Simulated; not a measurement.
Run report: Cs₂HO, single-point calculation (part 1 of 3)

Cs₂HO (slab, 4 atoms in the cell), computed with DFT PBE, scalar-relativistic, plane waves, PAW, spin-polarised.

The structure derives from an entry of the Crystallography Open Database.

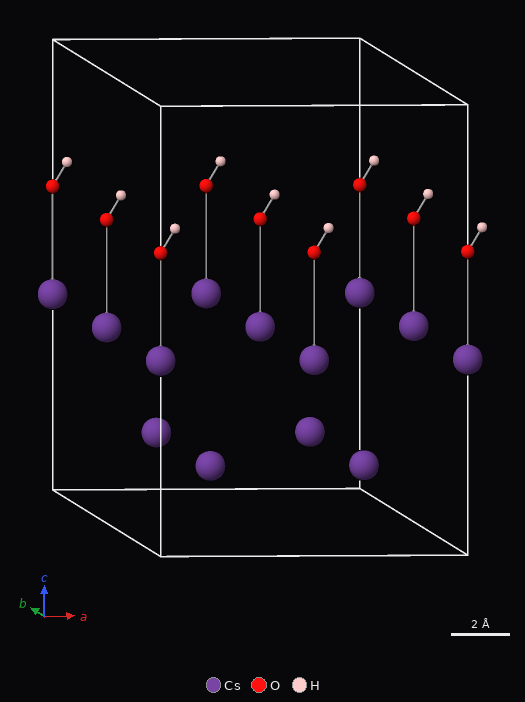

*The structure (ball-and-stick view of the 2 × 2 repeat of the cell, with the vacuum cut short, seen slightly off an axis).*

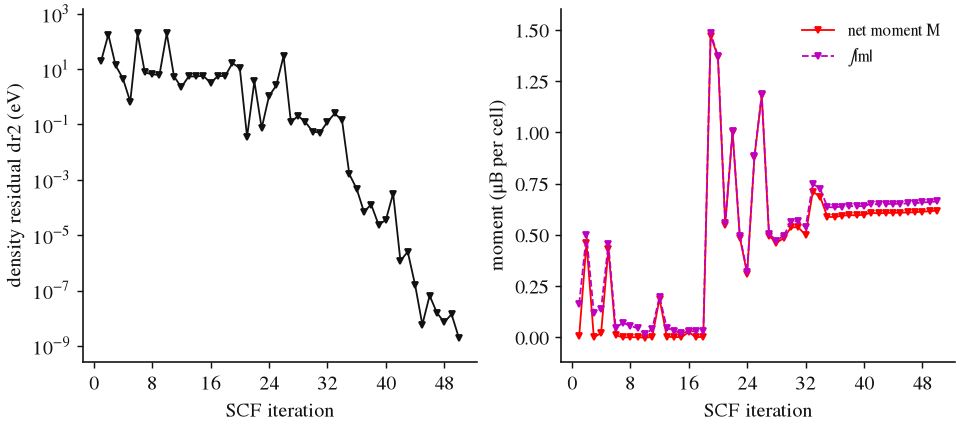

*Convergence of the self-consistent field: density residual dr2 and magnetic moment against the SCF iteration.*

The residual falls unevenly and jumps up by a factor of two or more 14 times on the way down. The net moment goes from 0.0 to 0.6 μB per cell, with excursions between 0.0 and 1.5 on the way.

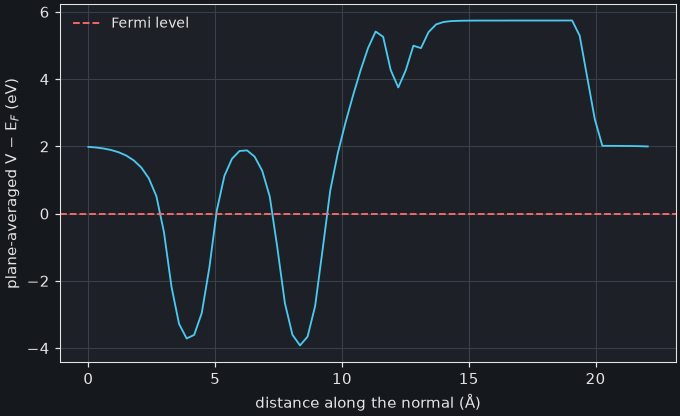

*Plane average of the electrostatic potential energy of an electron across the cell, from the Fermi level.*

The vacuum level lies 5.74 eV above the Fermi level on the upper side and 2.01 eV on the lower.

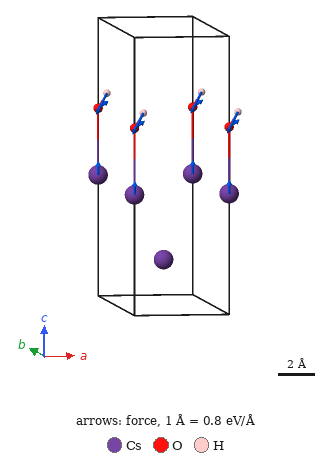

*Forces on the atoms as blue arrows (ball-and-stick view of the cell of the calculation, with the vacuum cut short, seen slightly off an axis); the smallest are left out.*

The largest act on H4 (1.10 eV/Å); Cs2 (0.64 eV/Å); O3 (0.59 eV/Å). Atoms are counted from 1 in the order of the input and aren't labelled in the picture. The geometry is not a stationary point of this energy.

These pictures come from the run below.

Input file
```yaml
crystal:
  lattice:
    - [5.331823279, 0.0, 0.0]
    - [-1.7772744263, 5.0268911956, 0.0]
    - [0.0, 0.0, 22.3534154759]
  atoms:
    - { symbol: Cs, position: [0.5, 0.5, 0.1789435715] }
    - { symbol: Cs, position: [0.0, 0.0, 0.3736974998] }
    - { symbol: O, position: [0.0, 0.0, 0.5459306874], spin: 1.0 }
    - { symbol: H, position: [0.0937765514, 0.0, 0.5846731071] }
basis:
  ecutwfc: 420
kpoints:
  mp_grid: { grid: [5, 5, 1] }
hamiltonian:
  xc: pbe
scf:
  occupations: { method: gaussian, width: 0.1 }
output:
  forces: true
  eigenvalues: true
  populations: true
magnetization:
  spin_polarized: true
efield:
  axis: 3
  dipole_correction: true
  ramp_width: 0.04
```

Command:
```bash
dft run input.yaml --threads 1 --pin off --max-ram 3072MiB --backend cpu --events-out ev --progress --plain --runs-dir out
```

Output
```
Engine: dft, aarch64-unknown-linux-gnu
Pseudopotentials: kind: paw
Pseudopotential: Cs, paw, valence charge 9, recommended cutoff 420 eV (normal), Cs.paw
Pseudopotential: O, paw, valence charge 6, recommended cutoff 420 eV (normal), O.paw
Pseudopotential: H, paw, valence charge 1, recommended cutoff 420 eV (normal), H.paw
Functional definition: PBE
  parameter kappa = 0.804
  parameter beta = 0.06672455060314922
  exchange = pbe_x(kappa = kappa, mu = beta*pi^2/3)
  correlation = pbe_c(beta = beta)
Crystal: 4 atoms, lattice volume = 599.127 Å³
Basis set: ecut = 420 eV, 11703 PW (Γ), exchange–correlation on 72×72×300 points (8 copies of the dense FFT grid, shifted against one another)
Bands: 17, of which v1, the nominal top of the filled ones, is band 13 counted from 1 (12 counted from 0)
Symmetry: 1 space group operations
k-points: 13 of 25 (time reversal used)
Non-local potential: Cs, projectors of the file, l = 0: 3, l = 1: 2, l = 2: 2, l = 3: 2
Non-local potential: O, projectors of the file, l = 0: 2, l = 1: 2, l = 2: 1
Non-local potential: H, projectors of the file, l = 0: 2, l = 1: 1
PAW form: soft (Blöchl's): semilocal exchange-correlation on the pseudo side does not see the compensation charge
PAW one-centre angular grid: Cs, 194 points (default); XC on 64 Gauss nodes
PAW one-centre angular grid: O, 110 points (default); XC on 64 Gauss nodes
PAW one-centre angular grid: H, 110 points (default); XC on 64 Gauss nodes
Initial density: superposition of atomic densities (neutral atoms: chi_scale 0, normalization atom)
Starting moments: Σ|m| = 1 μB on 1 of 4 sites
Initial wavefunctions: pseudopotential atomic-orbital guess
Functional: x = pbe(κ = 0.804, μ = 0.2195149727645171), c = pbe(β = 0.06672455060314922)
```

Timing: the PBE single point behind this (4 atoms in its input) took 2.1 min on one thread of Arm Neoverse V1, with a peak memory of 0.72 GiB. The host was shared with other jobs. The program was a development build.
